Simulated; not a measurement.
# Phonons of CdS

Greenockite (CdS), hexagonal, space group P6₃mc (No. 186), with a = 4.074 Å and c = 6.638 Å. The plot shows phonons computed with LDA by density-functional perturbation theory on 3 × 3 × 2 wavevectors (a plane-wave cutoff of 420 eV and 9 × 9 × 4 k-points), at the computed lattice constants. The density of states is smoothed a little.

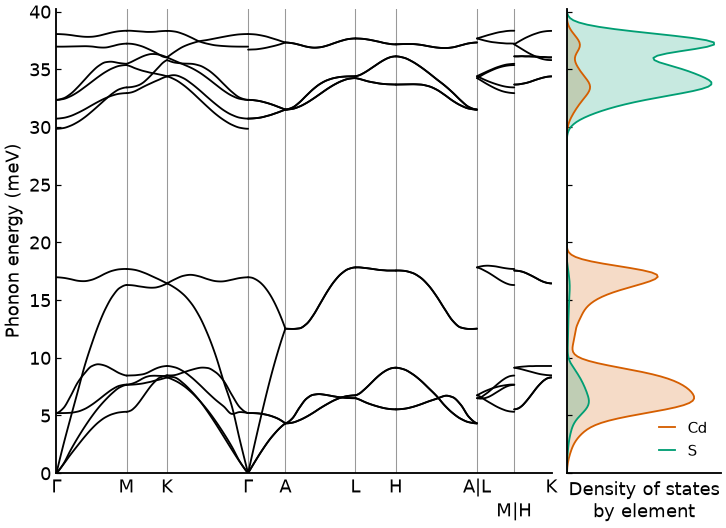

With four atoms in the primitive cell there are 12 branches, three of them acoustic. The highest frequency on these lines is 38.3 meV, at M and K. A gap from 18.0 to 29.8 meV parts the lower 6 branches from the upper 6. Under the gap Cd carries about 90 % of the kinetic energy, over it S carries about 90 %. Along Γ–A, for example, the two lowest branches coincide: they are the transverse acoustic pair, which reaches 4.3 meV at A. The zero-point energy comes to 33 meV per atom.

Cost of the run (DFPT phonons, LDA, CdS, 4 atoms, k-mesh 9×9×4, cutoff 420 eV, q-mesh 3×3×2): 5.6 min of wall time on 4 threads of Intel Xeon Platinum 8375C at 2.90GHz (Ice Lake), shared host.
